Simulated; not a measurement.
# CdS: vibrational heat capacity

Hawleyite (CdS) in the cubic space group F4̄3m, with a = 5.926 Å. The phonons behind the curve were computed with PBE by linear response on a 4 × 4 × 4 mesh of wavevectors (a plane-wave cutoff of 420 eV and 8 × 8 × 8 k-points), at the computed lattice constants.

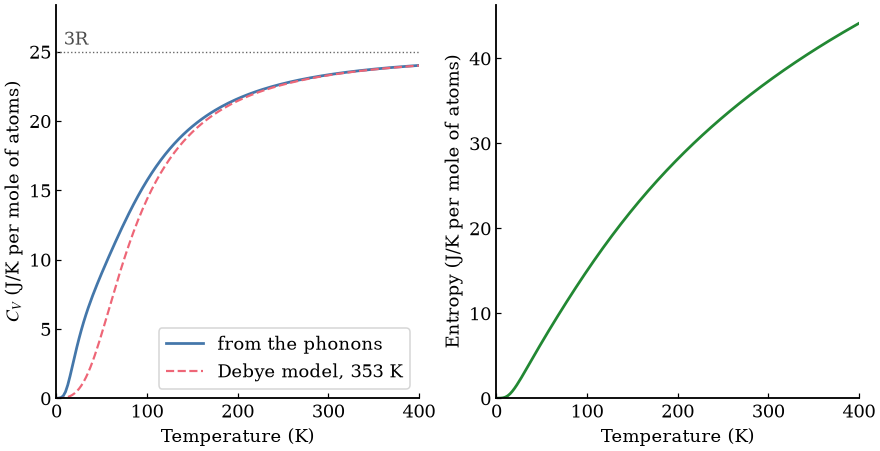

At 300 K the heat capacity is 23.3 J/K per mole of atoms, 94 % of the classical 3R = 24.9. Half of 3R is reached at 74 K and 90 % at 236 K. The highest phonon frequency is 281 cm⁻¹, which corresponds to 404 K: far below that temperature the stiffest modes are hardly excited. The dashed line is a Debye model with 353 K, taken from the second moment of the spectrum. It departs most near 40 K, where it is 4.7 J/K lower than the sum over the computed modes. The vibrational entropy at 300 K is 37.3 J/K per mole of atoms. All of this is harmonic, at constant volume.

Measured cost: 2.9 min on 2 threads of Arm Neoverse V2, shared host (DFPT phonons, PBE, CdS, 2 atoms, k-mesh 8×8×8, cutoff 420 eV, q-mesh 4×4×4).
